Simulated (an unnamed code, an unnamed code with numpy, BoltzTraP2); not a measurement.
# BaS: electron mobility, acoustic against temperature, fitted and tested on a withheld row

System: BaS, 1 Ba and 1 S in the cell, space group Fm-3m. Cell as run: a = 4.546, b = 4.546, c = 4.546 Å, angles 60.0, 60.0, 60.0°, 2 atoms. From the study “What limits the mobility in BaS”.

Method: DFT PBE, scalar-relativistic, plane waves, PAW (unnamed code). Settings shared by all rows: cutoff 420 eV. The relaxation-time mobilities include in-scattering, computed again from the inputs after a first pass without it. The continuum model cannot tell whether a carrier traps itself on a few atoms, as holes do in many halides and oxides. Two models stand side by side: the polaron model dresses the carrier and counts polar modes alone, while the relaxation-time model keeps the bare mass and adds acoustic and impurity scattering, so their mobilities need not agree. Hellwarth's formula also reads low where kT is well under the phonon energy, by about 3kT/2ħω. These are closed-form models on parabolic, isotropic bands, good for trends.

Models at n = N_ionised = 1e16 cm^-3; no intervalley or optical deformation scattering.

The table, with one value held back:

```
temperature (K)  electron mobility, acoustic (cm²/Vs)
            100                                  5300
            150                                  2880
            200                                  1870
            300                                     ?
            400                                   663
            500                                   474
            700                                   286
```

Q: What electron mobility, acoustic should the row at temperature = 300 K hold? Fit a suitable law to the other rows.

**Law.** Phonon-limited mobilities often follow a power of the temperature over a limited range, a straight line of ln μ against ln T. Only rows from 200 K up are used. In symbols, ln μ = c0 + c1 ln T, with electron mobility, acoustic in cm²/Vs.

**Fit.** Least squares on 4 rows: the means are 6.01388 for ln T and 6.46192 for ln μ; the sums about the means are Sxx = 0.841449 and Sxy = -1.26104. So c1 = Sxy/Sxx = -1.4987 and c0 = 6.46192 − c1 × 6.01388 = 15.475.

```
temperature (K)    ln T    ln μ  computed     fit  computed − fit
            200  5.2983  7.5337      1870  1871.4            -1.4
            400  5.9915  6.4968       663   662.2             0.8
            500  6.2146  6.1612       474   474.0             0.0
            700  6.5511  5.6560       286   286.3            -0.3
```

The exponent is c1 = -1.5, so μ goes as T^-1.5 over this range. This recovers the T^(−3/2) law that the deformation-potential formula has built in.

**Prediction.** At temperature = 300 K, ln T = 5.7038, the fit gives ln μ = 6.9267, so the law predicts 1019.1 cm²/Vs. The computed value is 1020 cm²/Vs, 0.9 above the prediction (0.1 % of it). The row lies between fitted rows, so this is an interpolation.

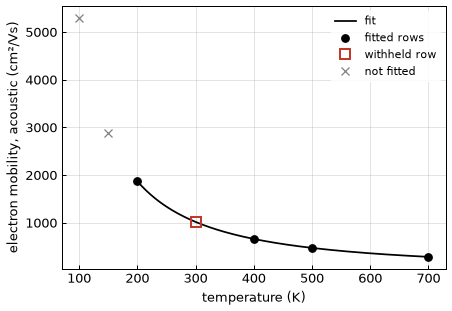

The rows, the fitted law and the withheld row.

Measured cost of this study's runs, whether or not they are used above (BaS, 2 atoms), all on 2 threads of Intel Xeon Platinum 8259CL at 2.50GHz (Skylake/Cascade Lake), shared host:

| program | run | level | k-mesh | cutoff | dense mesh | runs | wall time |
| --- | --- | --- | --- | --- | --- | --- | --- |
| unnamed code | SCF | PBE | 6×6×6 | 420 eV | – | 3 | 2.9 to 4.6 s each |
| unnamed code | cell relaxation | PBE | 8×8×8 | 420 eV | – | 2 | 2.2 to 7.7 s each |
| unnamed code | SCF, dense-mesh levels and bands, from a saved state | PBE | 8×8×8 | 420 eV | 18×18×18 | 1 | 4.4 s |
| unnamed code | SCF and states at listed k-points, from a saved state | PBE | 8×8×8 | 420 eV | – | 1 | 3.6 s |
| BoltzTraP2 | BoltzTraP2 interpolation and integration | PBE | – | – | 18×18×18 | 2 | 7.3 to 7.6 s each |
| unnamed code | SCF and states at listed k-points | PBE | 6×6×6 | 420 eV | – | 6 | 1.1 to 1.7 s each |
| unnamed code | DFPT phonons | PBE | 8×8×8 | 420 eV | – | 1 | 25 s |
| unnamed code | SCF | PBE, spin-orbit | 8×8×8 | 420 eV | – | 1 | 5.6 s |
| unnamed code | SCF, dense-mesh levels and bands, from a saved state | PBE, spin-orbit | 8×8×8 | 420 eV | 16×16×16 | 1 | 33 s |
| unnamed code | SCF and states at listed k-points, from a saved state | PBE, spin-orbit | 8×8×8 | 420 eV | – | 1 | 32 s |
| BoltzTraP2 | BoltzTraP2 interpolation and integration | PBE, spin-orbit | – | – | 16×16×16 | 1 | 7.6 s |
| unnamed code | SCF | PBE | 8×8×8 | 770 eV | – | 1 | 2.4 s |
| unnamed code | SCF, dense-mesh levels and bands, from a saved state | PBE | 8×8×8 | 770 eV | 18×18×18 | 1 | 15 s |
| unnamed code | SCF and states at listed k-points, from a saved state | PBE | 8×8×8 | 770 eV | – | 1 | 11 s |

[Launcher and loader lines and one remark on files are left out of these logs.]

[Logs are printed without paths, hosts, clocks, repeated set-up lines and the standing remarks that a program may print on its own settings, such as how far it seeks lower states.]

[Hosts, paths, dates, database ids (printed as entryN), source tags and the programs' standing remarks are cut or masked in the printed files.]
